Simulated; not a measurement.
# Neighbours in PH₄I, shell by shell

PH₄I (space group P4/nmm, No. 129), a = 6.181 Å and c = 4.514 Å. Cell and atoms were relaxed with PBEsol.

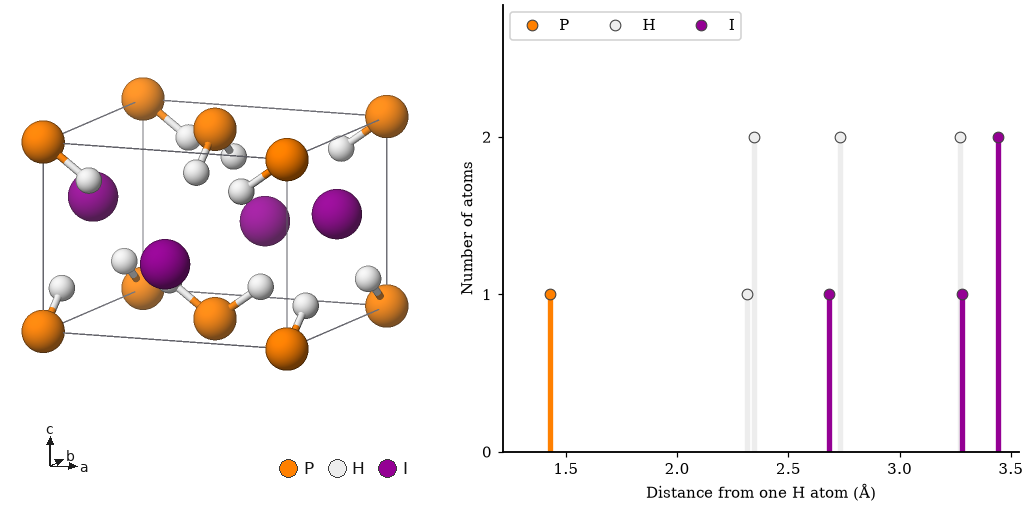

Counting outward from one H, the atoms come in shells: 1 P at 1.43 Å, 1 H at 2.31 Å, 2 H at 2.35 Å and 1 I at 2.68 Å. A pair distribution function has its peaks at these distances, each broadened by the atoms' motion. The nearest other H atoms lie 2.31 Å away, 1.62 times as far as the first shell.

| distance (Å) | element | atoms |
| --- | --- | --- |
| 1.430 | P | 1 |
| 2.315 | H | 1 |
| 2.345 | H | 2 |
| 2.684 | I | 1 |
| 2.733 | H | 2 |
| 3.273 | H | 2 |
| 3.281 | I | 1 |
| 3.440 | I | 2 |

The run says nothing on whether this crystal structure is the stable one.

Measured cost: 94 s on 8 threads of Intel Xeon at 2.70GHz, shared host (cell relaxation, PBEsol, spin-orbit, PH4I, 12 atoms, k-mesh 4×4×4, cutoff 420 eV).
